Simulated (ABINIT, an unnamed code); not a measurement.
# SiC (Moissanite 3C): the gap against temperature, part 2 of 2

Aim: how phonons shift the band gap of SiC (Moissanite 3C), at zero temperature and above.

ABINIT 10.8.3; DFT LDA, scalar-relativistic, plane waves, PseudoDojo norm-conserving pseudopotentials.

So far. Step 9 (Sums over the zone): At 300 K the heat capacity has reached 54 % of the Dulong-Petit value. Step 12 (Band edges against temperature): At 0 K, on the mass shell, the valence top moves by +76 meV and the conduction bottom by -38 meV; Fan and Debye-Waller terms largely cancel. The relaxed cell has a = 4.326 Å (conventional setting).

**13. Electron-phonon self-energy**

The sum is carried to a 6×6×6 mesh with interpolated potentials, at a broadening of 0.1 eV.

Input file zpr.abi:

```
# electron-phonon self-energy
optdriver 7
eph_task 4
getwfk_filepath "nscfo_WFK"
getddb_filepath "all_DDB"
getdvdb_filepath "all_DVDB"
getpot_filepath "gso_POT"
eph_stern 1
ddb_ngqpt 4 4 4
eph_ngqpt_fine 6 6 6
eph_intmeth 1
zcut 0.1 eV
tmesh 0.0 100.0 7
gw_qprange 0
symsigma 1
eph_np_pqbks 1 4 1 1 1
dipquad 0
quadquad 0
prtphdos 0
ph_nqpath 0

# basis, mesh and filling
ecut 37.0
ngkpt 12 12 12
nshiftk 1
shiftk 0.0 0.0 0.0
istwfk *1
occopt 1
nband 10
nstep 100
diemac 9.0
prtebands 0
prtgsr 0
useylm 1

# cell and atoms
acell 3*1.0 Angstrom
rprim 
    0.0 2.162860716 2.162860716
    2.162860716 0.0 2.162860716
    2.162860716 2.162860716 0.0
ntypat 2
znucl 14 6
natom 2
typat 1 2
xred 
    0.0 0.0 0.0
    0.25 0.25 0.25
pp_dirpath "./pseudo"
pseudos "Si.upf, C.upf"
```

Run with:

```bash
$ OMP_NUM_THREADS=1 mpirun -n 4 abinit zpr.abi > zpr.log
```

Read from the output:

* zero-point shift of the gap: -113 meV
* shift of the gap at 300 K: -132 meV

At zero temperature. Terms at the band edges:

```csv
edge,k (fractions),Kohn-Sham level (eV),Fan (meV),Debye-Waller (meV),sum (meV),Z
valence top,0 0 0,7.338,-1399,1477,78,0.916
conduction bottom,0.5 0.5 0,8.648,-108,73,-35,0.984
```

At 0 K, on the mass shell, the valence top moves by +78 meV and the conduction bottom by -35 meV; Fan and Debye-Waller terms largely cancel.

**14. Band edges against temperature**

The sum is carried to a 12×12×12 mesh with interpolated potentials, at a broadening of 0.1 eV.

Changes to zpr.abi since step 13:

```diff
@@ -9,3 +9,3 @@
 ddb_ngqpt 4 4 4
-eph_ngqpt_fine 6 6 6
+eph_ngqpt_fine 12 12 12
 eph_intmeth 1
```

Numbers from this step:

| Item | Value |
| --- | --- |
| zero-point shift of the gap | -126 meV |
| shift of the gap at 300 K | -147 meV |

At zero temperature. Terms at the band edges:

| edge | k (fractions) | Kohn-Sham level (eV) | Fan (meV) | Debye-Waller (meV) | sum (meV) | Z |
| --- | --- | --- | --- | --- | --- | --- |
| valence top | 0 0 0 | 7.338 | -1405 | 1491 | 86 | 0.895 |
| conduction bottom | 0.5 0.5 0 | 8.648 | -113 | 74 | -40 | 0.961 |

At 0 K, on the mass shell, the valence top moves by +86 meV and the conduction bottom by -40 meV; Fan and Debye-Waller terms largely cancel.

**15. Electron-phonon self-energy**

On the same mesh the broadening is made smaller; the limit of no broadening needs ever denser meshes.

Changes to zpr.abi since step 14:

```diff
@@ -11,3 +11,3 @@
 eph_intmeth 1
-zcut 0.1 eV
+zcut 0.02 eV
 tmesh 0.0 100.0 7
```

Read from the output:

```
zero-point shift of the gap : -133 meV
shift of the gap at 300 K   : -155 meV
```

At zero temperature. Terms at the band edges:

| edge | k (fractions) | Kohn-Sham level (eV) | Fan (meV) | Debye-Waller (meV) | sum (meV) | Z |
| --- | --- | --- | --- | --- | --- | --- |
| valence top | 0 0 0 | 7.338 | -1400 | 1491 | 92 | 0.841 |
| conduction bottom | 0.5 0.5 0 | 8.648 | -114 | 73 | -41 | 0.945 |

At 0 K, on the mass shell, the valence top moves by +92 meV and the conduction bottom by -41 meV; Fan and Debye-Waller terms largely cancel.

**16. The sums compared**

A converged shift doesn't depend on mesh or broadening.

On the mass shell; meshes finer than the solved one use interpolated potentials. Shifts by mesh:

| q mesh of the sum | broadening (eV) | shift at 0 K (meV) | shift at 300 K (meV) |
| --- | --- | --- | --- |
| 4x4x4 | 0.1 | -114 | -130 |
| 6x6x6 | 0.1 | -113 | -132 |
| 12x12x12 | 0.1 | -126 | -147 |
| 12x12x12 | 0.02 | -133 | -155 |

**17. Cross-check with the unnamed code**

A second program on the same cell, potentials, cutoff and meshes tests the implementation of the phonon response, not its convergence. Its field response is summed in its own way.

This step: DFT LDA, scalar-relativistic, plane waves, PseudoDojo norm-conserving pseudopotentials (unnamed code).

Input file input.yaml:

```yaml
crystal:
  lattice:
    - [0.0, 2.1628607162, 2.1628607162]
    - [2.1628607162, 0.0, 2.1628607162]
    - [2.1628607162, 2.1628607162, 0.0]
  atoms:
    - { symbol: Si, position: [0.0, 0.0, 0.0] }
    - { symbol: C, position: [0.25, 0.25, 0.25] }
kpoints:
  mp_grid: { grid: [12, 12, 12] }
hamiltonian:
  xc: lda
  pseudopotentials: { kind: nc, accuracy: standard }
scf:
  occupations: { method: fixed }
output:
  eigenvalues: true
basis:
  ecutwfc: 1006.821
phonons:
  method: dfpt
  dielectric: true
  rigid_motions: translations
  qmesh: [4, 4, 4]
  temperatures: { t_max: 1000, t_step: 50 }
  qpath:
    path:
      - [[0.0, 0.0, 0.0], [-0.5, -0.5, 0.0], [-0.375, -0.375, 0.25]]
      - [[-0.375, 0.0, 0.375], [0.0, 0.0, 0.0], [0.0, 0.0, 0.5], [-0.5, -0.25, 0.25], [-0.5, -0.5, 0.0]]
    npoints: 10
```

Run with:

```bash
$ dft run input.yaml --threads 4 --pin off --max-ram 8192MiB --backend cpu --events-out ev --progress --plain --runs-dir out
```

Run time: 2.4 min. Hardware: 4 threads; peak memory 2.1 GiB.

Read from the output:

* sum-rule residual before enforcement: 9.38e-5 eV/Å²
* miss of the charge sum rule: 2.35e-4 e
* estimated error of the dielectric tensor: 0.01930
* estimated error of the Born charges: 0.008779 e
* mean frequency: 598.7 cm⁻¹
* Debye temperature (second moment): 1191 K
* logarithmic mean frequency: 545.7 cm⁻¹
* mean high-frequency dielectric constant: 6.870
* largest Born charge in size (third of the trace): 2.722 e
* mean static dielectric constant: 10.23
* highest mode moved by the LO-TO term: 974.0 cm⁻¹
* zero-point energy per atom: 111.3 meV
* vibrational entropy at 300 K: 8.422 J/(mol atoms K)

Transverse modes. Infrared lines, with heights relative to the strongest:

```csv
position (cm⁻¹),label,"IR intensity ((D/Å)²/amu), degenerate modes summed, relative"
798,T2,100
```

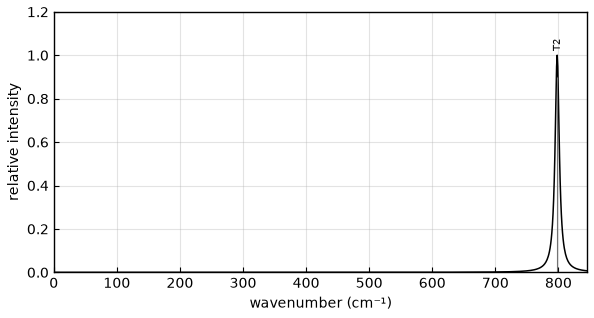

The infrared spectrum, broadened with Lorentzians of width 8 cm⁻¹; bars mark the lines.

**18. The two compared: ABINIT PseudoDojo and the unnamed code, PseudoDojo**

Numbers from this step:

```yaml
root_mean_square_difference: 0 cm⁻¹
largest_difference: 0.01 cm⁻¹
root_mean_square_difference_on_the_path: 0 cm⁻¹
largest_difference_on_the_path: 0.3 cm⁻¹
```

The two runs side by side. Further quantities:

```csv
quantity,ABINIT PseudoDojo,"unnamed code, PseudoDojo"
mean ε∞,6.88,6.87
"largest Born charge in size (e; the first before, the second after the charge sum rule)",2.723,2.722
```

The interpolated bands of the two lie on top of each other.

At the solved wavevectors the largest difference (acoustic modes at Γ apart) is 0.001 % of the highest mode.

**19. Results**

| Quantity | Value |
| --- | --- |
| space group after relaxation | F-43m |
| volume per atom | 10.1 Å³ |
| highest optical zone-centre mode (no LO-TO term) | 798.0 cm⁻¹ |
| highest mode moved by the LO-TO term | 973.7 cm⁻¹ |
| mean high-frequency dielectric constant | 6.88 |
| largest Born charge in size (third of the trace) | 2.72 e |
| mean static dielectric constant | 10.2 |
| q mesh | 4×4×4 |
| lowest mode on the q mesh (acoustic ones at the zone centre apart) | 196.8 cm⁻¹ |
| zero-point energy per atom | 111.4 meV |
| heat capacity at 300 K | 13.4 J/(mol atoms K) |
| vibrational entropy at 300 K | 8.4 J/(mol atoms K) |
| Kohn-Sham gap on the mesh | 1.31 eV |
| zero-point shift of the gap | -133 meV |
| shift of the gap at 300 K | -155 meV |
| imaginary modes on the q mesh | none |
| largest difference from the unnamed code, PseudoDojo | 0.01 cm⁻¹ |

In words: Electron-phonon coupling alone, on the mass shell and without the expansion of the lattice, changes the 1.31 eV Kohn-Sham gap of SiC (Moissanite 3C) by -133 meV at 0 K and by -155 meV at 300 K, in the last sum; the other sums gave -114, -113 and -126 meV at 0 K, so the value is not converged. At the LDA level the optical modes of SiC (Moissanite 3C) at the zone centre (no LO-TO term) lie at 798 cm⁻¹. The base run prints -0.34 GPa, mostly the error of a finite basis; the relaxation, with a smoothed and higher cutoff, had brought the cell to rest. Along the directions run, the highest mode that the macroscopic field moves lies at 974 cm⁻¹. Lattice motion raises the mean dielectric constant from 6.88 to 10.24. The Lyddane-Sachs-Teller relation holds: (ωLO/ωTO)² is 1.49 and ε₀/ε∞ is 1.49. ABINIT PseudoDojo and the unnamed code, PseudoDojo agree to 0.01 cm⁻¹ (0.001 % of the highest mode compared) on all solved modes but the acoustic ones at Γ, without the LO-TO term. These are harmonic frequencies at zero temperature: anharmonic shifts and linewidths and thermal expansion are left out. The unnamed code warns that the cutoff lies 10 % under the one recommended for these files; agreement at one cutoff is not convergence.

Comparison with the measured values:

| quantity | measured | LDA PseudoDojo norm-conserving, ABINIT | LDA PseudoDojo norm-conserving |
| --- | --- | --- | --- |
| lattice constant a (Å) | 4.357 | 4.326 (-0.7 %) | - |
| band gap (least gap) (eV) | 2.4 | 1.31 (-1.09 eV) | 1.31 (-1.09 eV) |
| ε∞ (mean of the tensor) | 6.49 | 6.88 (+6.0 %) | 6.87 (+5.8 %) |
| Raman mode, TO, upper component of the … (cm⁻¹) | 794.3 | 798 (+0.5 %) | 798 (+0.5 %) |
| infrared mode, TO at Gamma (cm⁻¹) | 797.5 | 798 (+0.1 %) | 798 (+0.1 %) |

Measured values from arxiv:1210.3244 (2012), pmc:7200658 (2020), arxiv:astro-ph/9903031 (1999), pmc:10585298 (2023) and arxiv:0803.1210 (2008).

**Verdict.** The lattice constant a is off by -0.7 %: fair agreement. The band gap is off by -1.09 eV at LDA PseudoDojo norm-conserving, ABINIT: a clear miss. Local and semilocal functionals usually give gaps below the measured ones. Zero-point and thermal motion shift the measured gap. The ε∞ is off by +6.0 % at LDA PseudoDojo norm-conserving, ABINIT: good agreement. The Raman mode is off by +0.5 % at LDA PseudoDojo norm-conserving, ABINIT: good agreement. The infrared mode is off by +0.1 % at LDA PseudoDojo norm-conserving, ABINIT: good agreement. The grades are ours: good and fair within 0.7 and 1.5 % for the lattice constant a, 7 and 18 % for the ε∞, 3 and 7 % for the Raman mode and 3 and 7 % for the infrared mode. Zero-point motion and thermal expansion (measured at up to 292 K) are not in the computed lattice constants, Raman mode and infrared mode. Limits of convergence are named above.

[Host names and launcher messages were left out of these logs when they were recorded.]

[Logs are printed without paths, hosts, clocks, repeated set-up lines and the standing remarks that a program may print on its own settings, such as how far it seeks lower states.]

[Hosts, paths, dates, database ids (printed as entryN), source tags and the programs' standing remarks are cut or masked in the printed files.]
